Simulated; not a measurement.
**Run report: C$_{2}$H$_{6}$F$_{3}$NSi, molecular dynamics (part 1 of 2)**

C$_{2}$H$_{6}$F$_{3}$NSi, SMILES CN(C)[Si](F)(F)F, computed with RKS PBE-d4/def2-SVP.

The geometry comes from this level: PBE0-D4/def2-TZVP. Figures and captions count atoms from 1; the log counts them from 0 in places.

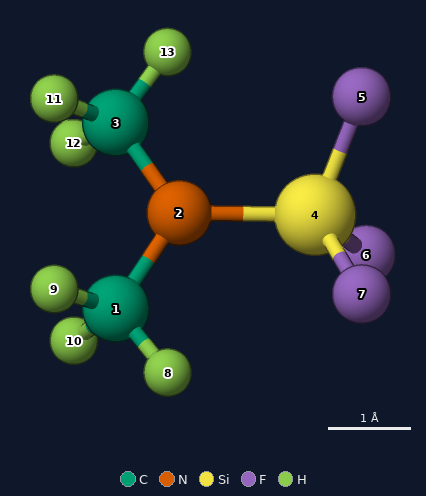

*The starting structure (ball-and-stick view, seen at an oblique angle; atoms are numbered from 1 in the order of the input).*

## The input
```yaml
crystal:
  periodic: [false, false, false]
  atoms:
    - {symbol: C, position_ang: [-0.859056, -0.369624, 1.153662]}
    - {symbol: N, position_ang: [-0.009345, -0.119130, 0.009396]}
    - {symbol: C, position_ang: [1.331220, -0.648757, 0.137711]}
    - {symbol: Si, position_ang: [-0.443819, 0.933418, -1.216013]}
    - {symbol: F, position_ang: [0.326830, 0.569546, -2.542492]}
    - {symbol: F, position_ang: [-0.129736, 2.460807, -0.954970]}
    - {symbol: F, position_ang: [-1.999132, 0.863959, -1.465113]}
    - {symbol: H, position_ang: [-1.863705, 0.018929, 0.982014]}
    - {symbol: H, position_ang: [-0.943909, -1.447150, 1.335448]}
    - {symbol: H, position_ang: [-0.460884, 0.097132, 2.063253]}
    - {symbol: H, position_ang: [1.298084, -1.732885, 0.295448]}
    - {symbol: H, position_ang: [1.864534, -0.199288, 0.984655]}
    - {symbol: H, position_ang: [1.909419, -0.461858, -0.768100]}
basis:
  gaussian: {orbitals: def2-SVP}
hamiltonian: {xc: {name: PBE}, dispersion: d4}
md: {timestep: 1 fs, n_steps: 20, ensemble: nvt_nose_hoover, temperature: 1500, initial_velocities: maxwell_boltzmann, seed: 809}
```

Run on 4 threads of Arm Neoverse V1, 23 GiB of memory available, shared host.

Launched with:
```bash
dft run in.yaml --threads 4 --pin off --events-out ev --progress --plain --max-ram 11315MiB
```

## Output
```
Functional definition: PBE
  name "PBE"
  cite "Perdew, Burke & Ernzerhof, Phys. Rev. Lett. 77, 3865 (1996) doi:10.1103/PhysRevLett.77.3865"
  parent pbe
  parameter kappa = 0.804
  parameter beta = 0.06672455060314922
  exchange = pbe_x(kappa = kappa, mu = beta*pi^2/3)
  correlation = pbe_c(beta = beta)
1476 factors; their error is unknown
mean field evaluation 1: about -19655.1308 eV, gradient 7.7e1 eV
mean field evaluation 2: about -19633.0287 eV, gradient 1.3e2 eV
mean field evaluation 4: about -19667.3528 eV, gradient 7.7e0 eV
mean field evaluation 8: about -19667.4490 eV, gradient 1.3e-1 eV
mean field evaluation 16: about -19667.3541 eV, gradient 2.4e-4 eV
mean field -19667.35411586 eV, -722.7619327465 hartree, gradient 6.6e-5 eV, S^2 0.000000; 0 other end points of the search recorded, 0 dependent functions left out
the calculation of the forces begins
reference -19667.35415038 eV, -722.7619340151 hartree; 33, 33 occupied and 99, 99 virtual orbitals, 1476 factors
md step     0: t =     0.00 fs  T =  1500.0 K  F+E_penalty+E_count = -19667.65543304 eV  E_kin = 2.132790 eV  conserved = -19665.52264306 eV  (28 SCF iters)
these checks for a lower state are left out or cut short: starts, cluster_reference, orbital_swaps, neighbouring_geometries, increment
1476 factors; their error is unknown
mean field -19667.25235303 eV, -722.7581930312 hartree, gradient 1.9e-5 eV, S^2 0.000000; 0 other end points of the search recorded, 0 dependent functions left out
[... from here on the field's lines of each further geometry are left out, up to the last ...]
md step     1: t =     1.00 fs  T =  1433.5 K  F+E_penalty+E_count = -19667.55308081 eV  E_kin = 2.038265 eV  conserved = -19665.51481851 eV  (28 SCF iters, 5 dispersion substeps)
md step     2: t =     2.00 fs  T =  1199.3 K  F+E_penalty+E_count = -19667.20753681 eV  E_kin = 1.705302 eV  conserved = -19665.50225965 eV  (28 SCF iters, 5 dispersion substeps)
md step     3: t =     3.00 fs  T =   924.2 K  F+E_penalty+E_count = -19666.80713186 eV  E_kin = 1.314136 eV  conserved = -19665.49309914 eV  (28 SCF iters, 5 dispersion substeps)
md step     4: t =     4.00 fs  T =   711.7 K  F+E_penalty+E_count = -19666.49993608 eV  E_kin = 1.011910 eV  conserved = -19665.48827570 eV  (30 SCF iters, 5 dispersion substeps)
md step     5: t =     5.00 fs  T =   613.2 K  F+E_penalty+E_count = -19666.36117345 eV  E_kin = 0.871863 eV  conserved = -19665.48977750 eV  (30 SCF iters, 5 dispersion substeps)
md step     6: t =     6.00 fs  T =   610.3 K  F+E_penalty+E_count = -19666.36527938 eV  E_kin = 0.867820 eV  conserved = -19665.49823079 eV  (30 SCF iters, 5 dispersion substeps)
md step     7: t =     7.00 fs  T =   622.1 K  F+E_penalty+E_count = -19666.38954616 eV  E_kin = 0.884505 eV  conserved = -19665.50622228 eV  (30 SCF iters, 5 dispersion substeps)
md step     8: t =     8.00 fs  T =   592.9 K  F+E_penalty+E_count = -19666.33985387 eV  E_kin = 0.843058 eV  conserved = -19665.49848323 eV  (30 SCF iters, 5 dispersion substeps)
md step     9: t =     9.00 fs  T =   609.7 K  F+E_penalty+E_count = -19666.34788036 eV  E_kin = 0.866960 eV  conserved = -19665.48321208 eV  (30 SCF iters, 5 dispersion substeps)
md step    10: t =    10.00 fs  T =   790.1 K  F+E_penalty+E_count = -19666.61499106 eV  E_kin = 1.123479 eV  conserved = -19665.49462610 eV  (30 SCF iters, 5 dispersion substeps)
md step    11: t =    11.00 fs  T =  1037.6 K  F+E_penalty+E_count = -19666.98593134 eV  E_kin = 1.475294 eV  conserved = -19665.51494809 eV  (30 SCF iters, 5 dispersion substeps)
md step    12: t =    12.00 fs  T =  1162.6 K  F+E_penalty+E_count = -19667.16432221 eV  E_kin = 1.652990 eV  conserved = -19665.51718118 eV  (30 SCF iters, 5 dispersion substeps)
md step    13: t =    13.00 fs  T =  1117.8 K  F+E_penalty+E_count = -19667.09088163 eV  E_kin = 1.589421 eV  conserved = -19665.50898097 eV  (30 SCF iters, 5 dispersion substeps)
md step    14: t =    14.00 fs  T =   979.2 K  F+E_penalty+E_count = -19666.88212117 eV  E_kin = 1.392219 eV  conserved = -19665.49903977 eV  (30 SCF iters, 5 dispersion substeps)
md step    15: t =    15.00 fs  T =   850.8 K  F+E_penalty+E_count = -19666.69124592 eV  E_kin = 1.209711 eV  conserved = -19665.49217529 eV  (30 SCF iters, 5 dispersion substeps)
md step    16: t =    16.00 fs  T =   804.5 K  F+E_penalty+E_count = -19666.62361197 eV  E_kin = 1.143821 eV  conserved = -19665.49189290 eV  (31 SCF iters, 5 dispersion substeps)
md step    17: t =    17.00 fs  T =   840.4 K  F+E_penalty+E_count = -19666.68075120 eV  E_kin = 1.194902 eV  conserved = -19665.49951457 eV  (31 SCF iters, 5 dispersion substeps)
md step    18: t =    18.00 fs  T =   879.7 K  F+E_penalty+E_count = -19666.74595537 eV  E_kin = 1.250829 eV  conserved = -19665.51053727 eV  (31 SCF iters, 5 dispersion substeps)
md step    19: t =    19.00 fs  T =   826.1 K  F+E_penalty+E_count = -19666.66793484 eV  E_kin = 1.174538 eV  conserved = -19665.51064179 eV  (31 SCF iters, 5 dispersion substeps)
the calculation of the forces begins
reference -19666.16887718 eV, -722.7183760284 hartree; 33, 33 occupied and 99, 99 virtual orbitals, 1476 factors
1476 factors; their error is unknown
mean field evaluation 192: about -19666.1687 eV, gradient 2.8e-1 eV
mean field -19666.16884336 eV, -722.7183747854 hartree, gradient 2.7e-5 eV, S^2 0.000000; 1 other end points of the search recorded, 0 dependent functions left out
the calculation of the forces begins
reference -19666.16887718 eV, -722.7183760284 hartree; 33, 33 occupied and 99, 99 virtual orbitals, 1476 factors
md step    20: t =    20.00 fs  T =   694.6 K  F+E_penalty+E_count = -19666.46489172 eV  E_kin = 0.987614 eV  conserved = -19665.49625826 eV  (31 SCF iters, 5 dispersion substeps)
```

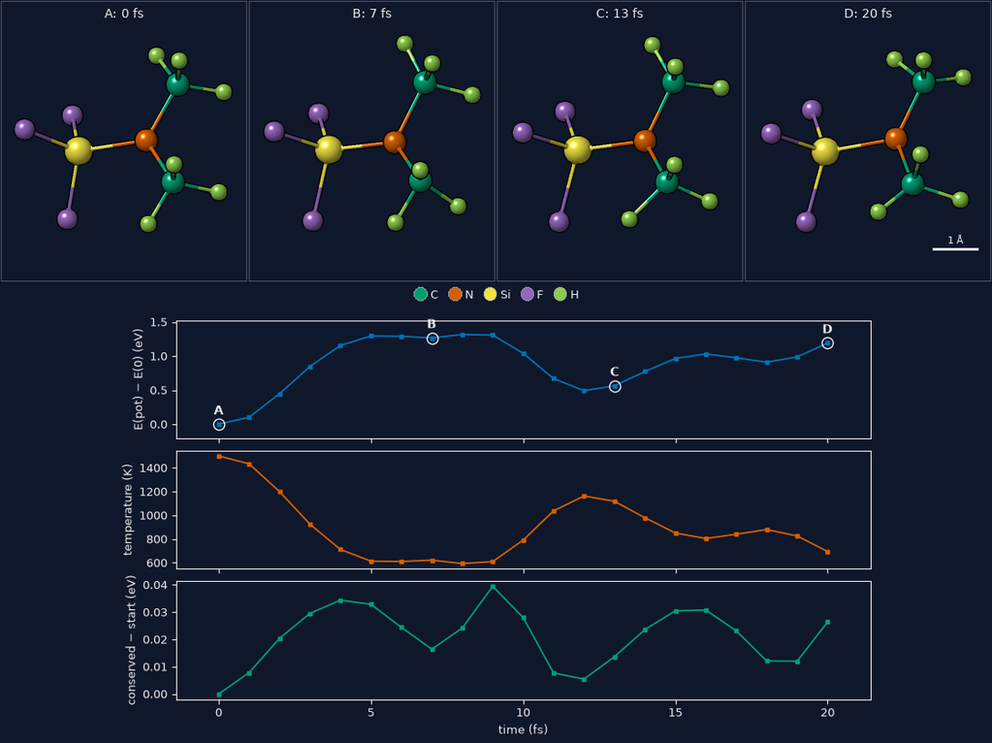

*Frames of the molecular dynamics (ball-and-stick, seen at a tilt) above the curves, on which the letters mark them.*

The trajectory kept here has 21 frames over 20 fs. The temperature starts at 1500 K, ranges from 593 to 1500 K and averages 908 K over the second half. The potential energy ends 1.191 eV above its first value. The conserved quantity stays within 0.039 eV. After an unweighted best fit of the last frame on the first, the root-mean-square displacement is 0.23 Å, and H11 has moved furthest (0.41 Å).

```
Total energy: -19666.46492554 eV, -722.7292556049 hartree
Atom 0 at    -0.916594    -0.247647     1.212923 Å, force     4.699813    -3.337251     0.126627 eV/Å
Atom 1 at     0.041353    -0.235464     0.060178 Å, force    -3.265678     0.811179    -1.663262 eV/Å
Atom 2 at     1.392269    -0.667336     0.188315 Å, force     0.099816     1.927969     0.295585 eV/Å
Atom 3 at    -0.451086     0.830881    -1.266596 Å, force     0.626459     0.730340     0.397502 eV/Å
Atom 4 at     0.438157     0.630073    -2.675997 Å, force    -1.113893    -0.142739     1.582324 eV/Å
Atom 5 at    -0.217186     2.414480    -0.877470 Å, force     0.476984    -0.490582    -0.130529 eV/Å
Atom 6 at    -2.078326     0.980365    -1.455319 Å, force     0.707216    -1.022487    -0.184800 eV/Å
Atom 7 at    -1.637717     0.465372     1.127634 Å, force    -2.968904     2.007482    -0.347974 eV/Å
Atom 8 at    -1.119881    -1.266266     1.654279 Å, force    -0.927909     0.205678    -1.079877 eV/Å
Atom 9 at    -0.235276     0.033548     1.993050 Å, force     0.503301     1.145180     1.487332 eV/Å
Atom 10 at     1.616638    -1.699213     0.035720 Å, force    -0.135507    -1.936217     0.833367 eV/Å
Atom 11 at     1.870679    -0.159492     1.091087 Å, force     0.052241    -0.727007    -0.663455 eV/Å
Atom 12 at     1.807835    -0.319282    -0.743483 Å, force     1.246062     0.828456    -0.652841 eV/Å
Dipole moment:     0.188988    -0.437451     0.442364 e Å
```

## Trajectory as extended XYZ (Å, eV, eV/Å), 16 of the 21 frames kept, from step=0 to step=20
```
13
Properties=species:S:1:pos:R:3:forces:R:3 step=0 time_fs=0.0 energy=-19667.65543 temperature=1500.0
C    -0.8591   -0.3696    1.1537    0.1536   0.0942  -0.2957
N    -0.0093   -0.1191    0.0094    0.1533  -0.4290   0.4481
C     1.3312   -0.6488    0.1377   -0.2992   0.1518  -0.0856
Si   -0.4438    0.9334   -1.2160    0.2294  -0.4593   0.6207
F     0.3268    0.5695   -2.5425    0.8543  -0.4250  -1.3908
F    -0.1297    2.4608   -0.9550    0.3367   1.6140   0.2859
F    -1.9991    0.8640   -1.4651   -1.6686  -0.1056  -0.2222
H    -1.8637    0.0189    0.9820   -0.5216   0.1909  -0.0946
H    -0.9439   -1.4471    1.3354   -0.0749  -0.5627   0.1413
H    -0.4609    0.0971    2.0633    0.1755   0.2202   0.5242
H     1.2981   -1.7329    0.2954    0.0368  -0.5769   0.0895
H     1.8645   -0.1993    0.9847    0.3309   0.2004   0.4521
H     1.9094   -0.4619   -0.7681    0.2939   0.0871  -0.4729
13
Properties=species:S:1:pos:R:3:forces:R:3 step=1 time_fs=1.0 energy=-19667.55308 temperature=1433.5
C    -0.8468   -0.3638    1.1652   -1.5484   1.3971  -0.1538
N    -0.0181   -0.1209    0.0048    0.8188  -0.5694   0.7920
C     1.3371   -0.6447    0.1291   -0.2185  -0.7260  -0.2255
Si   -0.4373    0.9245   -1.2167   -0.4992  -0.1291   0.3659
F     0.3303    0.5750   -2.5461    0.8849  -0.4822  -1.4238
F    -0.1367    2.4528   -0.9523    0.4029   1.6845   0.3110
F    -2.0052    0.8722   -1.4643   -1.2249  -0.1476  -0.1935
H    -1.9126    0.0226    0.9720    1.1033  -0.1290   0.1754
H    -1.0139   -1.4316    1.2762    0.2154  -0.8944   0.5353
H    -0.4768    0.1391    2.1154   -0.1015  -0.5206  -0.5315
H     1.2766   -1.7491    0.3469    0.2233   0.2918  -0.4182
H     1.8559   -0.2264    0.9917    0.3532   0.4734   0.6615
H     1.9802   -0.4310   -0.7593   -0.4093  -0.2484   0.1052
13
Properties=species:S:1:pos:R:3:forces:R:3 step=3 time_fs=3.0 energy=-19666.80713 temperature=924.2
C    -0.8268   -0.3486    1.1879   -3.5450   1.1860  -0.2396
N    -0.0335   -0.1257   -0.0025    1.9102  -0.8165   1.4389
C     1.3485   -0.6389    0.1116    0.2178  -1.4417   0.6172
Si   -0.4251    0.9067   -1.2178   -1.7652   0.6147  -0.2273
F     0.3386    0.5850   -2.5556    0.8695  -0.5583  -1.3667
F    -0.1500    2.4394   -0.9464    0.5035   1.6949   0.3379
F    -2.0191    0.8884   -1.4629   -0.3669  -0.2587  -0.1312
H    -1.9699    0.0257    0.9588    2.4076  -0.0944   0.4405
H    -1.1447   -1.4239    1.1757    0.9020  -0.0516   1.0840
H    -0.5129    0.2027    2.1972   -0.2052  -1.3807  -1.7047
H     1.2419   -1.7672    0.4332    0.5542   1.2279  -1.2545
H     1.8477   -0.2659    1.0242    0.0235   0.6025   0.2688
H     2.1039   -0.3791   -0.7346   -1.5060  -0.7241   0.7367
13
Properties=species:S:1:pos:R:3:forces:R:3 step=4 time_fs=4.0 energy=-19666.49994 temperature=711.7
C    -0.8208   -0.3393    1.1991   -4.0586   0.4628  -0.6106
N    -0.0395   -0.1289   -0.0047    2.2987  -0.8945   1.6784
C     1.3543   -0.6377    0.1033    0.3273  -1.3581   1.4249
Si   -0.4198    0.8981   -1.2184   -2.2470   0.9670  -0.5074
F     0.3434    0.5896   -2.5613    0.8251  -0.5760  -1.2774
F    -0.1563    2.4340   -0.9433    0.5380   1.6450   0.3367
F    -2.0264    0.8964   -1.4624    0.0111  -0.3239  -0.0988
H    -1.9658    0.0255    0.9580    2.3918   0.0771   0.4588
H    -1.1990   -1.4236    1.1399    1.2622   0.4988   1.3191
H    -0.5339    0.2162    2.2156   -0.0823  -1.4627  -1.7782
H     1.2317   -1.7600    0.4601    0.6606   1.2273  -1.4842
H     1.8449   -0.2770    1.0458   -0.2010   0.5489  -0.1582
H     2.1463   -0.3627   -0.7127   -1.7259  -0.8117   0.6970
```

Run time: the run behind this (13 atoms in its input) needed 38 s of wall time on 4 threads of Arm Neoverse V1. The machine was shared, so the time is rough. The program was a development build.
